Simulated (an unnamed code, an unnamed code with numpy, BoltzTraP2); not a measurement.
# How the level of theory moves the band edges of Fluorine

Aim: how much do the gap and the masses of Fluorine depend on the level of theory, and what does each level cost?

Main program and level: unnamed code; DFT PBEsol, scalar-relativistic, plane waves, PAW, in the first sound run; inputs show where later runs differ.

## 1. The starting structure

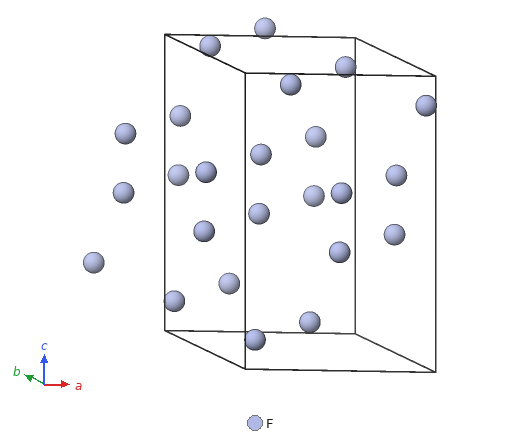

The starting structure, seen from a free direction (fluorine light blue). 1×2×1 cells are drawn. This picture shows the conventional cell, with its axes. Bonds to atoms that aren't drawn are left out. Some periodic images of atoms are drawn too.

## 2. Run at the given cell

The cell keeps its given size, so that the results do not carry the functional's error in volume. The ions relax in it.

input.yaml reads:

```yaml
crystal:
  lattice:
    - [2.75, -1.64, 0.0]
    - [2.75, 1.64, 0.0]
    - [-1.536012, 0.0, 7.120017]
  atoms:
    - { symbol: F, position: [0.0504, 0.0504, 0.0996] }
    - { symbol: F, position: [0.9496, 0.9496, 0.9004] }
    - { symbol: F, position: [0.505, 0.505, 0.6] }
    - { symbol: F, position: [0.495, 0.495, 0.4] }
kpoints:
  mp_grid: { grid: [10, 10, 4] }
hamiltonian:
  xc: pbesol
scf:
  occupations: { method: gaussian, width: 0.02 }
output:
  forces: true
  stress: true
  eigenvalues: true
  populations: true
  write_density: true
  write_potential: true
  elf: true
  volumetric_format: npy
relax:
  adjacent_minimum: "off"
  f_tol: 0.001
  max_steps: 60
```

On the command line:

```sh
$ dft run input.yaml --threads 2 --pin off --max-ram 5120MiB --backend cpu --events-out ev --progress --plain --runs-dir out
```

Numbers of over 12 decimals in the logs are rounded to 6 here.

What it wrote:

```text
[...]
atoms:
    - { symbol: F, position: [0.062856, 0.062856, 0.094213] }
    - { symbol: F, position: [0.937144, 0.937144, 0.905787] }
    - { symbol: F, position: [0.499713, 0.499713, 0.596109] }
    - { symbol: F, position: [0.500287, 0.500287, 0.403891] }
--- Löwdin populations: 4 sites ---
  site symbol       q [e]
     0      F      6.9829
     1      F      6.9829
     2      F      6.9835
     3      F      6.9835
  spilling = 0.002397 (of n_electrons = 28.000000)
[key lines of the parts left out:]
SCF converged after 4 iterations
Free energy (F): -3190.617865 eV
Fermi energy:    -2.045536 eV
P = ⅓ Tr σ = 0.3266 GPa (3.266 kbar)
```

Elapsed: 23 s, on 2 threads of Arm Neoverse V2, shared host; peak memory 0.39 GiB; 45 s of CPU time.

The steps of the relaxation:

| step | energy less that of the first step (eV) | largest force component (eV/Å) |
| --- | --- | --- |
| 1 | 0.0000 | 1.3985 |
| 2 | -0.0480 | 0.6625 |
| 3 | -0.0594 | 0.2639 |
| 4 | -0.0602 | 0.0572 |
| 5 | -0.0607 | 0.0032 |
| 6 | -0.0607 | 0.0247 |
| 7 | -0.0607 | 0.0011 |
| 8 | -0.0607 | 0.0010 |
| 9 | -0.0607 | 0.0004 |

The run keeps the 4 symmetry operations that it works with, so distortions that break them were not tested.

The atoms that moved most (Å):

| atom | dx | dy | dz | length |
| --- | --- | --- | --- | --- |
| F1 | 0.077 | 0.000 | -0.038 | 0.086 |
| F2 | -0.077 | 0.000 | 0.038 | 0.086 |
| F4 | 0.023 | 0.000 | 0.028 | 0.036 |
| F3 | -0.023 | 0.000 | -0.028 | 0.036 |

The relaxed structure:

```cif
data_structure
_symmetry_space_group_name_H-M 'P 1'
_symmetry_Int_Tables_number 1
_cell_length_a 3.2019
_cell_length_b 3.2019
_cell_length_c 7.2838
_cell_angle_alpha 100.435
_cell_angle_beta 100.435
_cell_angle_gamma 61.621
_cell_volume 64.22
loop_
_atom_site_label
_atom_site_type_symbol
_atom_site_fract_x
_atom_site_fract_y
_atom_site_fract_z
_atom_site_occupancy
F1 F 0.06286 0.06286 0.09421 1
F2 F 0.93714 0.93714 0.90579 1
F3 F 0.49971 0.49971 0.59611 1
F4 F 0.50029 0.50029 0.40389 1
```

Numbers from this step:

* free energy: -3190.6179 eV
* pressure: 0.3266 GPa
* energy per atom: -797.6545 eV
* volume per atom: 16.06 Å³
* VBM k: 0, 0, 0
* CBM k: 0, 0, 0
* gap on the ground-state mesh: 2.830 eV
* direct gap on the ground-state mesh: 2.830 eV

The relaxation ends 15 meV an atom lower, with a largest force component of 4.0e-4 eV/Å.

## 3. Curvature at the band edges

The curvature is taken from levels at small steps around each extremum, in 13 directions and at two step lengths.

input.yaml reads:

```yaml
crystal:
  lattice:
    - [2.75, -1.64, 0.0]
    - [2.75, 1.64, 0.0]
    - [-1.536012, 0.0, 7.120017]
  atoms:
    - { symbol: F, position: [0.0628557908, 0.0628557908, 0.0942132704] }
    - { symbol: F, position: [0.9371442092, 0.9371442092, 0.9057867296] }
    - { symbol: F, position: [0.4997125422, 0.4997125422, 0.59610922] }
    - { symbol: F, position: [0.5002874578, 0.5002874578, 0.40389078] }
kpoints:
  mp_grid: { grid: [10, 10, 4] }
hamiltonian:
  xc: pbesol
scf:
  occupations: { method: gaussian, width: 0.01 }
  n_extra_bands: 10
output:
  eigenvalues: true
  eigenstates:
    kpoints:
      - [0.0, 0.0, 0.0]
      - [0.003501409, 0.003501409, -0.001955711]
      - [-0.002088113, 0.002088113, 0.0]
      - [0.0, 0.0, 0.009065487]
      - [0.000999351, 0.003952389, -0.001382897]
      - [0.003952389, 0.000999351, -0.001382897]
      - [0.00247587, 0.00247587, 0.005027371]
      - [0.00247587, 0.00247587, -0.007793164]
      [... 151 more points cut here ...]
checkpoint:
  read: start.run
  write: ck
  compress: false
  write_wavefunctions: false
  write_every: 100000
```

What it wrote:

```text
Warning: checkpoint.read: basis.xc_grid differs: saved 2, current 1 (points along each axis for each point of the dense box; where the key is left out runs that use forces, runs that use the stress, dielectric runs by a finite field, finite-displacement phonons, runs of phonons.displacement_patterns under a GGA or a meta-GGA, phonons by method: dfpt, dielectric runs by the response, runs on support functions, runs on [...]
[...]
--- Band table (eV; the first three rows and the last of 117) ---
  k-point 0: bands = [... 10 lower, -3.6668, -3.6660, -3.5557, -3.4607, -0.6303, 0.4171, 5.5576, 7.6580, ... 6 higher]
  k-point 1: bands = [... 10 lower, -3.6589, -3.6358, -3.5675, -3.4884, -0.4820, 0.2544, 5.7784, 7.0985, ... 6 higher]
  k-point 2: bands = [... 10 lower, -3.6482, -3.5834, -3.5791, -3.5432, -0.1229, -0.1190, 6.3273, 6.3692, ... 6 higher]
  k-point 116: bands = [... 10 lower, -4.0134, -3.9734, -3.6516, -3.6386, 0.0024, 0.0305, 10.1877, 10.3486, ... 6 higher]
[key lines of the parts left out:]
SCF converged after 2 iterations
Free energy (F): -3190.618147 eV
Fermi energy:    -2.045475 eV
```

Run time: 5 s. Hardware: 2 threads; peak memory 0.38 GiB; 9.8 s of CPU time.

This step gave:

| Quantity | Value |
| --- | --- |
| free energy | -3190.6181 eV |
| gap | 2.830 eV |
| least direct gap at the extrema | 2.830 eV |

Principal masses from central differences at 0.008 and 0.03 1/Å; none where several bands meet, where no mass tensor could be fitted or where the gap at the point is too small for a parabola; further search points (duplicates, points on the flank of a listed extremum, points without a mass tensor) are left out. Band extrema:

| band | point | k1 | k2 | k3 | valleys in the zone | degeneracy | E - E_VBM (eV) | direct gap there (eV) | m1 (m_e) | m2 (m_e) | m3 (m_e) | DOS mass of one valley (m_e) | conductivity mass (m_e) | non-parabolicity (1/eV) |
| --- | --- | --- | --- | --- | --- | --- | --- | --- | --- | --- | --- | --- | --- | --- |
| conduction | Γ | 0 | 0 | 0 | 1 | 1 | 2.83 | 2.83 | 1.17 | 3.67 | 4.36 | 2.66 | 2.22 | - |
| valence | Γ | 0 | 0 | 0 | 1 | 1 | 0 | 2.83 | - | - | - | - | - | - |

The refined gap is 2.830 eV, within a few meV of the value on the ground-state mesh.

## 4. Self-consistent run, r2SCAN

The same cell under r2SCAN, with the cutoff that its files recommend.

This step: DFT r2SCAN, scalar-relativistic, plane waves, PAW (unnamed code).

input.yaml, the sections that differ from step 3:

```yaml
hamiltonian:
  xc: r2scan
scf:
  occupations: { method: gaussian, width: 0.01 }
output:
  forces: true
  stress: true
  eigenvalues: true
  populations: true
# crystal, kpoints: as in step 3
# checkpoint: removed
```

What it wrote:

```text
[...]
Crystal: 4 atoms, lattice volume = 64.223 Å³
Basis set: ecut = 500 eV, 1619 PW (Γ), exchange–correlation on 96×96×216 points (64 copies of the dense FFT grid, shifted against one another)
Bands: 18, of which v1, the nominal top of the filled ones, is band 14 counted from 1 (13 counted from 0)
Symmetry: 4 space group operations
[...]
k-points: 117 of 400
[...]
k-point 2: bands = [... 10 lower, -4.3757, -4.3149, -4.3088, -4.2760, 0.1202, 0.1214, 6.6582, 6.7110]
  k-point 116: bands = [... 10 lower, -4.7285, -4.6861, -4.3799, -4.3693, 0.2509, 0.2784, 10.5338, 10.7017]
--- Löwdin populations: 4 sites ---
  site symbol       q [e]
     0      F      6.9834
     1      F      6.9834
     2      F      6.9839
     3      F      6.9839
  spilling = 0.002336 (of n_electrons = 28.000000)
[key lines of the parts left out:]
SCF converged after 6 iterations
Free energy (F): -3227.593291 eV
Fermi energy:    -2.305581 eV
P = ⅓ Tr σ = -0.5719 GPa (-5.719 kbar)
```

The job ended after 7.4 s (2 threads; peak memory 0.53 GiB; 15 s of CPU time).

This step gave:

- free energy: -3227.5933 eV
- pressure: -0.5719 GPa
- energy per atom: -806.8983 eV
- gap on the ground-state mesh: 3.776 eV
- direct gap on the ground-state mesh: 3.776 eV

At this level the gap is 3.78 eV on the k-mesh of the self-consistent run, which can miss the band edges.

## 5. Effective masses, r2SCAN

Against step 3, at the same geometry, the functional and the cutoff change.

input.yaml, the sections that differ from step 4:

```yaml
scf:
  occupations: { method: gaussian, width: 0.01 }
  n_extra_bands: 10
output:
  eigenvalues: true
  eigenstates:
    kpoints:
      - [0.0, 0.0, 0.0]
      - [0.003501409, 0.003501409, -0.001955711]
      - [-0.002088113, 0.002088113, 0.0]
      - [0.0, 0.0, 0.009065487]
      - [0.000999351, 0.003952389, -0.001382897]
      - [0.003952389, 0.000999351, -0.001382897]
      - [0.00247587, 0.00247587, 0.005027371]
      - [0.00247587, 0.00247587, -0.007793164]
      [... 151 more points cut here ...]
checkpoint:
  read: start.run
  write: ck
  compress: false
  write_wavefunctions: false
  write_every: 100000
# crystal, kpoints, hamiltonian: as in step 4
```

Total energies of two functionals don't compare. The cutoff isn't typed and follows the default for these files.

What it wrote:

```text
[...]
Crystal: 4 atoms, lattice volume = 64.223 Å³
Basis set: ecut = 500 eV, 1619 PW (Γ), exchange–correlation on 96×96×216 points (64 copies of the dense FFT grid, shifted against one another)
Bands: 24, of which v1, the nominal top of the filled ones, is band 14 counted from 1 (13 counted from 0)
[... 1 set-up line as in the run before ...]
[...]
k-points: 117 of 400
[...]
--- Band table (eV; the first three rows and the last of 117) ---
  k-point 0: bands = [... 10 lower, -4.3949, -4.3948, -4.2879, -4.1936, -0.4177, 0.6987, 5.8563, 8.0034, ... 6 higher]
  k-point 1: bands = [... 10 lower, -4.3871, -4.3654, -4.2997, -4.2213, -0.2619, 0.5226, 6.0895, 7.4525, ... 6 higher]
  k-point 2: bands = [... 10 lower, -4.3758, -4.3149, -4.3089, -4.2760, 0.1201, 0.1213, 6.6581, 6.7109, ... 6 higher]
  k-point 116: bands = [... 10 lower, -4.7285, -4.6861, -4.3799, -4.3694, 0.2509, 0.2783, 10.5337, 10.7016, ... 6 higher]
[key lines of the parts left out:]
SCF converged after 2 iterations
Free energy (F): -3227.593291 eV
Fermi energy:    -2.305632 eV
```

It took 11 s on 2 threads; peak memory 0.5 GiB.

This step gave:

```
gap                             : 3.776 eV
least direct gap at the extrema : 3.776 eV
```

Principal masses from central differences at 0.008 and 0.03 1/Å; none where several bands meet, where no mass tensor could be fitted or where the gap at the point is too small for a parabola; further search points (duplicates, points on the flank of a listed extremum, points without a mass tensor) are left out. Band extrema:

| band | point | k1 | k2 | k3 | valleys in the zone | degeneracy | E - E_VBM (eV) | direct gap there (eV) | m1 (m_e) | m2 (m_e) | m3 (m_e) | DOS mass of one valley (m_e) | conductivity mass (m_e) | non-parabolicity (1/eV) |
| --- | --- | --- | --- | --- | --- | --- | --- | --- | --- | --- | --- | --- | --- | --- |
| conduction | Γ | 0 | 0 | 0 | 1 | 1 | 3.776 | 3.776 | 1.15 | 3.91 | 4.68 | 2.76 | 2.24 | - |
| valence | Γ | 0 | 0 | 0 | 1 | 1 | 0 | 3.776 | - | - | - | - | - | - |

The gap goes from 2.83 eV at the first level to 3.78 eV.

## 6. Ground state, BLYP

This step: DFT BLYP, scalar-relativistic, plane waves, PAW (unnamed code).

input.yaml, the sections that differ from step 5:

```yaml
hamiltonian:
  xc: blyp
scf:
  occupations: { method: gaussian, width: 0.01 }
output:
  forces: true
  stress: true
  eigenvalues: true
  populations: true
# crystal, kpoints: as in step 5
# checkpoint: removed
```

What it wrote:

```text
[...]
Crystal: 4 atoms, lattice volume = 64.223 Å³
Basis set: ecut = 420 eV, 1289 PW (Γ), exchange–correlation on 48×48×100 points (8 copies of the dense FFT grid, shifted against one another)
Bands: 18, of which v1, the nominal top of the filled ones, is band 14 counted from 1 (13 counted from 0)
[... 1 set-up line as in the run before ...]
[...]
k-points: 117 of 400
[...]
k-point 2: bands = [... 10 lower, -3.6490, -3.5855, -3.5798, -3.5459, 0.0096, 0.0117, 6.3413, 6.3893]
  k-point 116: bands = [... 10 lower, -4.0153, -3.9732, -3.6524, -3.6418, 0.1412, 0.1679, 10.2155, 10.3764]
--- Löwdin populations: 4 sites ---
  site symbol       q [e]
     0      F      6.9833
     1      F      6.9833
     2      F      6.9840
     3      F      6.9840
  spilling = 0.002337 (of n_electrons = 28.000000)
[key lines of the parts left out:]
SCF converged after 6 iterations
Free energy (F): -3231.929931 eV
Fermi energy:    -1.990054 eV
P = ⅓ Tr σ = 3.4966 GPa (34.966 kbar)
```

The job ended after 2.7 s (2 threads; peak memory 0.37 GiB; 5.2 s of CPU time).

Numbers from this step:

| Item | Value |
| --- | --- |
| free energy | -3231.9299 eV |
| pressure | 3.497 GPa |
| energy per atom | -807.9825 eV |
| gap on the ground-state mesh | 2.944 eV |
| direct gap on the ground-state mesh | 2.944 eV |

Against step 4 (now BLYP and cutoff 420 eV), the gap on the ground-state mesh goes from 3.78 to 2.94 eV.

## 7. Effective masses, BLYP

The geometry of step 5 again, with the functional and the cutoff changed.

input.yaml, the sections that differ from step 6:

```yaml
scf:
  occupations: { method: gaussian, width: 0.01 }
  n_extra_bands: 10
output:
  eigenvalues: true
  eigenstates:
    kpoints:
      - [0.0, 0.0, 0.0]
      - [0.003501409, 0.003501409, -0.001955711]
      - [-0.002088113, 0.002088113, 0.0]
      - [0.0, 0.0, 0.009065487]
      - [0.000999351, 0.003952389, -0.001382897]
      - [0.003952389, 0.000999351, -0.001382897]
      - [0.00247587, 0.00247587, 0.005027371]
      - [0.00247587, 0.00247587, -0.007793164]
      [... 151 more points cut here ...]
checkpoint:
  read: start.run
  write: ck
  compress: false
  write_wavefunctions: false
  write_every: 100000
# crystal, kpoints, hamiltonian: as in step 6
```

What it wrote:

```text
[...]
Crystal: 4 atoms, lattice volume = 64.223 Å³
Basis set: ecut = 420 eV, 1289 PW (Γ), exchange–correlation on 48×48×100 points (8 copies of the dense FFT grid, shifted against one another)
Bands: 24, of which v1, the nominal top of the filled ones, is band 14 counted from 1 (13 counted from 0)
[... 1 set-up line as in the run before ...]
[...]
k-points: 117 of 400
[...]
--- Band table (eV; the first three rows and the last of 117) ---
  k-point 0: bands = [... 10 lower, -3.6682, -3.6682, -3.5571, -3.4621, -0.5180, 0.5714, 5.5665, 7.6507, ... 6 higher]
  k-point 1: bands = [... 10 lower, -3.6600, -3.6377, -3.5691, -3.4900, -0.3642, 0.4014, 5.7909, 7.1106, ... 6 higher]
  k-point 2: bands = [... 10 lower, -3.6489, -3.5856, -3.5796, -3.5460, 0.0098, 0.0115, 6.3413, 6.3893, ... 6 higher]
  k-point 116: bands = [... 10 lower, -4.0154, -3.9731, -3.6522, -3.6419, 0.1413, 0.1677, 10.2155, 10.3764, ... 6 higher]
[key lines of the parts left out:]
SCF converged after 2 iterations
Free energy (F): -3231.929931 eV
Fermi energy:    -1.990057 eV
```

Elapsed: 5 s, on 2 threads; peak memory 0.38 GiB.

Numbers from this step:

| Item | Value |
| --- | --- |
| gap | 2.944 eV |
| least direct gap at the extrema | 2.944 eV |

Principal masses from central differences at 0.008 and 0.03 1/Å; none where several bands meet, where no mass tensor could be fitted or where the gap at the point is too small for a parabola; further search points (duplicates, points on the flank of a listed extremum, points without a mass tensor) are left out. Band extrema:

| band | point | k1 | k2 | k3 | valleys in the zone | degeneracy | E - E_VBM (eV) | direct gap there (eV) | m1 (m_e) | m2 (m_e) | m3 (m_e) | DOS mass of one valley (m_e) | conductivity mass (m_e) | non-parabolicity (1/eV) |
| --- | --- | --- | --- | --- | --- | --- | --- | --- | --- | --- | --- | --- | --- | --- |
| conduction | Γ | 0 | 0 | 0 | 1 | 1 | 2.944 | 2.944 | 1.14 | 3.64 | 4.36 | 2.63 | 2.17 | - |
| valence | Γ | 0 | 0 | 0 | 1 | 1 | 0 | 2.944 | - | - | - | - | - | - |

The gap goes from 2.83 eV at the first level to 2.94 eV.

## 8. The levels side by side

This step: a comparison of the levels above (unnamed code with numpy post-processing).

Conductivity masses. Electrons: from the curvature at the edge. Holes: thermal values at 300 K, over all valleys and branches. CPU times add up the ground-state, band and mass runs of each level on shared hosts; where the first level's ground state is a relaxation, they do not compare like with like.

| level | gap (eV) | VBM | CBM | electron conductivity mass (mₑ) | hole conductivity mass (mₑ) | CPU (s) |
| --- | --- | --- | --- | --- | --- | --- |
| PBEsol, PAW | 2.830 | Γ | Γ | 2.22 | 8.93 | 81 |
| r2SCAN, PAW | 3.776 | Γ | Γ | 2.24 | 9.27 | 99 |
| BLYP, PAW | 2.944 | Γ | Γ | 2.17 | 8.88 | 41 |

## 9. What came out

```yaml
pbesol_paw: gap 2.83 eV, Γ to Γ, electron conductivity mass 2.22 mₑ
r2scan_paw: gap 3.78 eV, Γ to Γ, electron conductivity mass 2.24 mₑ
blyp_paw: gap 2.94 eV, Γ to Γ, electron conductivity mass 2.17 mₑ
```

What this shows: The electron mass moves less than the gap (2.2 to 2.2 mₑ), so the choice among these levels matters little for it. At the common cell the levels leave pressures from -0.6 to 3.5 GPa; each relaxed on its own would give another gap. Every level here is semilocal, and such functionals tend to give gaps that are too small, so their spread is no measure of the error. All levels share one cell, so the differences come from the level of theory, with the cutoffs and files that go with it.

[Launcher and loader lines and one remark on files are left out of these logs.]

[Logs are printed without paths, hosts, clocks, repeated set-up lines and the standing remarks that a program may print on its own settings, such as how far it seeks lower states.]

[Hosts, paths, dates, database ids (printed as entryN), source tags and the programs' standing remarks are cut or masked in the printed files.]
